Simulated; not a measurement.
# Mg_i (6-fold void) in MgH2 (Pbcn), charge +2, part 2 of 2

Wanted: the geometry of Mg_i (6-fold void) at charge +2 in MgH2 (Pbcn), and the states that it brings. We take a cell of 96 host atoms with 1 Mg put in.

Plane-wave PAW DFT, PBEsol; relaxation and single points of a defect supercell at fixed charge in a uniform background.

So far: The structure; Geometry, PBEsol.

**3. Levels and charges at this geometry**

Level of this step: plane-wave PAW DFT, PBEsol; single point of a charged defect supercell on the structure relaxed with PBEsol.

The relaxed structure is kept and the sampling changed to a 2×2×2 shifted mesh. This run also reports how far each state near the gap is spread.

The sampling is now a 2×2×2 shifted mesh.

qp2.point/input.yaml

```yaml
crystal:
  checkpoint: "../qp2.relax.run"
  host: checkpoint
total_charge: 2
basis:
  ecutwfc: 420
  xc_grid: 2
hamiltonian:
  xc: pbesol
kpoints:
  mp_grid: { grid: [2, 2, 2], shift: [0.5, 0.5, 0.5] }
scf:
  occupations: { method: fermi_dirac, width: 0.01 }
  max_iter: 80
output:
  forces: true
  eigenvalues: true
  charged_corrections:
    epsilon: [4.23, 4.33, 4.34]
    static_epsilon: [11.82, 11.4, 11.83]
    defect_position: [0.255245, 0.312517, 0.117959]
  eigenstates: { localisation: true }
  populations: true
  band_densities: [{ bands: [v1, v1] }, { bands: [c1, c1] }]
  write_density: true
  write_potential: true
  volumetric_format: npy
  elf: true
checkpoint:
  read: "../qp2.relax.run"
  write: "../qp2.point.run"
  compress: false
  write_wavefunctions: false
  write_every: 100000
```

On the command line:

```sh
> dft run input.yaml --threads 4 --pin off --max-ram 7536MiB --backend cpu --events-out ev --progress --plain --runs-dir out
```

Numbers of over 12 decimals in the logs are rounded to 6 here.

Log:

```text
[...]
crystal.checkpoint: the structure is that of <dir>, a `relax` run, at its step 5: its result, under pbesol at a charge of 2 e; 97 atoms read, 0 with a starting moment; crystal.structure_sha256 for this input is
[...]
Crystal: 97 atoms, lattice volume = 945.341 Å³
Basis set: ecut = 420 eV, 18469 PW (Γ), exchange–correlation on 120×150×144 points (8 copies of the dense FFT grid, shifted against one another)
Bands: 293, of which v1, the nominal top of the filled ones, is band 196 counted from 1 (195 counted from 0)
Symmetry: 1 space group operations
[...]
k-points: 4 of 8 (time reversal used)
[...]
SCF iter   4: F=-64125.462193 eV  HF=-64125.462193 eV  |F-HF|=1.51e-9  |Δ(HF+E_count)|=   2.07e-7  Δρ=9.63e-7  dr2=6.33e-9  ethr=2.55e-11  ⟨swp⟩=14.0  Hψ=7971  notcnv=0
SCF 1 converged in 4 iterations: F = -64125.462193 eV  dr2 = 6.33e-9
[...]
SCF converged after 4 iterations
Free energy (F): -64125.462193 eV
[...]
Internal energy: -64125.462193 eV  (E = F + TS)
E sigma→0 (E₀):  -64125.462193 eV
Fermi energy:    4.228819 eV
[...]
--- Forces (eV/Å), atoms counted from 1 ---
  atom   1  Mg    -0.00189493    -0.00543775    -0.00188733
  atom   2  Mg     0.00887136     0.00069287    -0.00187073
  [... 2 atoms left out ...]
  atom   5  H      0.00828129     0.00198064    -0.00254539
  atom   6  H      0.00039103     0.00328616     0.00341107
  [... 1 atom left out ...]
  atom   8  H     -0.00504624     0.00122656    -0.00194855
  [... 1 atom left out ...]
  atom  10  H     -0.00395594    -0.00589881    -0.00019401
  atom  11  H      0.00115271     0.00122884     0.00254652
  [... 1 atom left out ...]
  atom  13  Mg     0.00133567    -0.00592537     0.00191345
  [... 5 atoms left out ...]
  atom  19  H      0.00098834     0.00665991    -0.00747693
  [... 30 atoms left out ...]
  atom  50  Mg    -0.00981989     0.00027112     0.00333417
  [... 46 atoms left out ...]
  atom  97  Mg     0.00008244     0.00098451    -0.00118081
  max |Σ_I F_I| component: 2.46e-6 eV/Å
[...]
F Makov-Payne    = n/a  (the rows are of the electrons' constant alone; dft place-levels tells what screens the charge)
[...]
--- Band table (eV) ---
[...]
[... further k-points left out ...]
--- Löwdin populations: 97 sites ---
  site symbol       q [e]
     0     Mg      8.5790
     1     Mg      8.5978
  [... 2 atoms left out ...]
     4      H      1.6475
     5      H      1.6576
  [... 1 atom left out ...]
     7      H      1.6477
  [... 1 atom left out ...]
     9      H      1.6536
    10      H      1.6535
  [... 1 atom left out ...]
    12     Mg      8.5790
  [... 5 atoms left out ...]
    18      H      1.6577
  [... 30 atoms left out ...]
    49     Mg      8.5978
  [... 46 atoms left out ...]
    96     Mg      8.6457
  spilling = 0.007212 (of n_electrons = 392.000000)
--- Band densities, each state counted as filled ---
  window                                       electrons  max residual (eV)  cut levels
  bands: [v1, v1]                               2.000000             1.2e-9           0
  bands: [c1, c1]                               2.000000             1.3e-4           0
```

The job ended after 79 s (4 threads of Arm Neoverse V1, shared host; peak memory 4.7 GiB).

Under PBEsol at a 2×2×2 shifted mesh the largest force component on this structure is 0.01 eV/Å.

States next to the filling edge at the first k-point, on the run's own zero (eigenstates.tsv). The participation number counts the atoms that a state is spread over, of 97; bands count from 0.

```csv
spin,band,energy (eV),occupation,participation,largest share on,share
both,190,2.032,2.00,48.2,H24,0.04
both,191,2.120,2.00,39.4,H69,0.07
both,192,2.135,2.00,48.5,H93,0.06
both,193,2.207,2.00,38.0,H46,0.06
both,194,2.259,2.00,48.9,H31,0.04
both,195,2.283,2.00,54.0,H90,0.03
both,196,6.166,0.00,71.8,H19,0.03
both,197,6.335,0.00,66.1,H10,0.04
both,198,6.564,0.00,75.1,H6,0.03
both,199,6.567,0.00,74.3,H19,0.03
both,200,6.814,0.00,80.8,H19,0.03
```

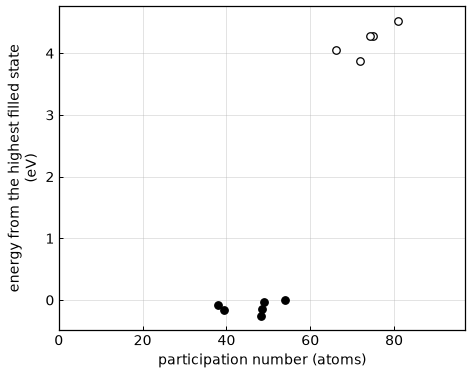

States next to the filling edge at the first k-point: energy against spread. Filled marks are occupied, open marks empty.

Under PBEsol at the first k-point of a 2×2×2 shifted mesh, the highest filled state is spread over 54 of 97 atoms, and the lowest empty one, 3.88 eV above it, is spread over 72 of 97 atoms.

Valence electrons by atom (Löwdin), nearest atoms first, with the excess over far atoms of the same element, which can also hold differences between inequivalent host sites (the log counts sites from 0):

```csv
atom,distance from the centre (Å),electrons,excess
Mg97,0.15,8.646,0.082
H8,1.82,1.648,-0.017
H5,1.82,1.648,-0.017
H19,1.83,1.658,-0.007
H11,1.96,1.653,-0.011
H10,1.97,1.654,-0.011
H6,2.00,1.658,-0.007
Mg50,2.64,8.598,0.034
```

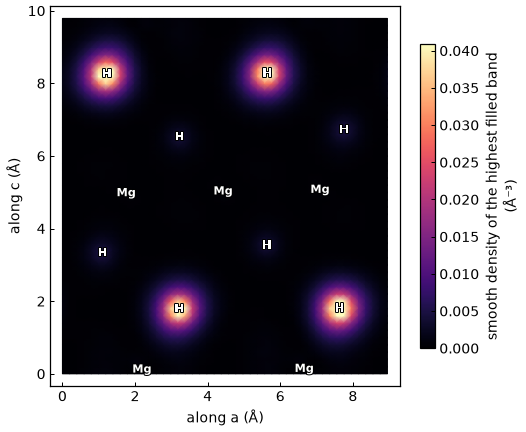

Smooth density of the highest filled band in the ac plane at fractional y = 0.313, through the centre, with atoms of Mg and H within 0.45 Å of it.

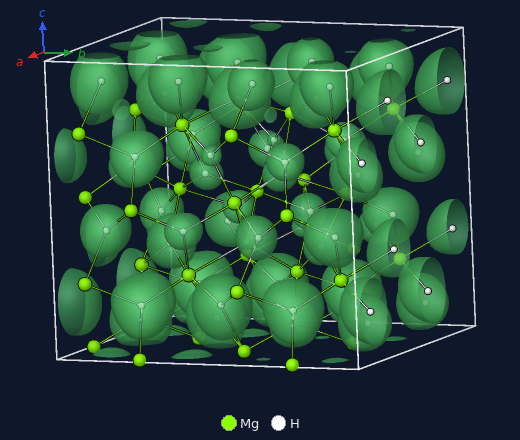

Surface of smooth density of the highest filled band = 0.0026 Å⁻³, which holds about 70 % of the integral of its size.

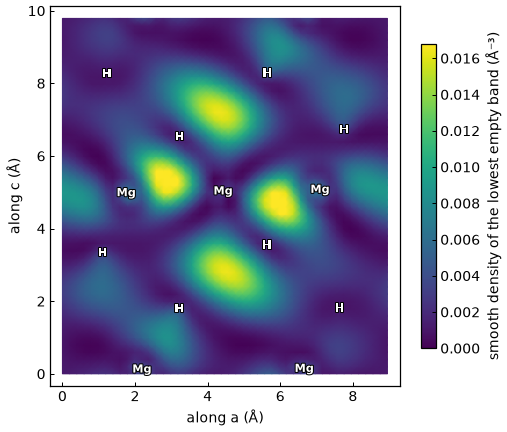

Smooth density of the lowest empty band in the ac plane at fractional y = 0.313, through the centre, with atoms of Mg and H within 0.45 Å of it.

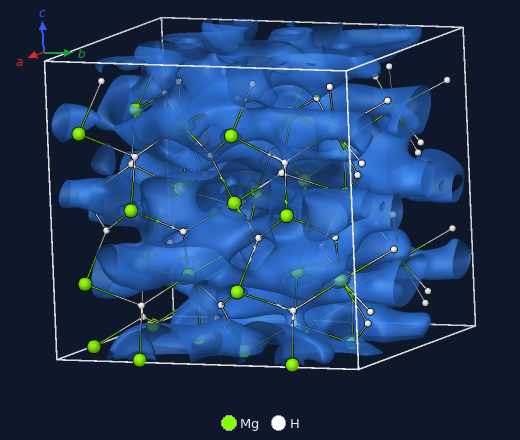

Surface of smooth density of the lowest empty band = 0.002 Å⁻³, which holds about 70 % of the integral of its size.

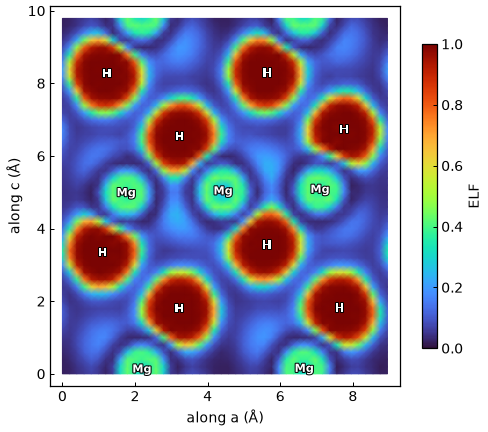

ELF in the ac plane at fractional y = 0.313, through the centre, with atoms of Mg and H within 0.45 Å of it. It is the smooth field of the valence electrons, not physical close to the nuclei.

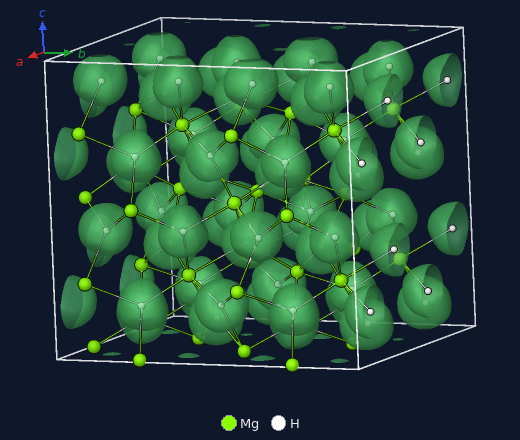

Surface of ELF = 0.85.

From the caveats of place-levels on the PBEsol run of this state at a 2×2×2 shifted mesh, each cut to its opening words:

- charge +2: it parts from the run at its places by a charge that spreads by about 3.1 Å along one vector (1.6 Å or more is wide), by its potential at epsilon [4.23, 4.33, [...]
- charge +2: its displacements don't fall off away from the defect: farther atoms stand 0.049 Å off the host's places

**4. Summary of results**

```
charge                                                                 : +2
total moment                                                           : none, the run has no spin polarisation
energy gained in the first finished relaxation of this state as set up : 3.03 eV, from the start as set up
largest displacement from the places given at the start                : 0.44 Å
neighbours of Mg97                                                     : H 1.88, H 1.89, H 1.90, H 1.91, H 1.92, H 1.92 Å
highest filled state at the first k-point                              : spread over 54 of 97 atoms
lowest empty state at the first k-point                                : 3.88 eV above it, spread over 72 of 97 atoms
```

In words: At charge +2 the cell relaxes by 3.03 eV from its start (a figure that depends in part on that start) in its first finished relaxation; after the last one (PBEsol) atoms stand up to 0.44 Å from the places given at the start; at the first k-point the highest filled state is spread over 54 of 97 atoms and the lowest empty one lies 3.88 eV above it. place-levels (PBEsol) holds charge +2 at 0 μB, and puts (+2/+1) at 3.15 eV (no change of the lowest state) above the valence top, with a gap of 3.40 eV. The energy fell by 3.032 eV from the randomly displaced start; against the sites as typed, Mg50 ends farthest off, by 0.44 Å, once the mean shift is taken out. Against a neutral run at the same places, place-levels reads the difference in charge as wide (3.11 Å where it is widest against the cell, wide from 1.55 Å); the carrier so read can be that of either run. What this leaves open: the images are only 9.0 Å apart; PBEsol makes the gap too small and tends to spread out bound carriers.

[Logs are printed without paths, hosts, clocks, repeated set-up lines and the standing remarks that a program may print on its own settings, such as how far it seeks lower states.]

[Hosts, paths, dates, database ids (printed as entryN), source tags and the programs' standing remarks are cut or masked in the printed files.]

[A defect's name tells the site on which it was built; relaxed atoms can leave that site.]

[For some hosts the program warned that the k-mesh of the response run may be too coarse for force constants and the static dielectric constant; such warnings are not shown here.]
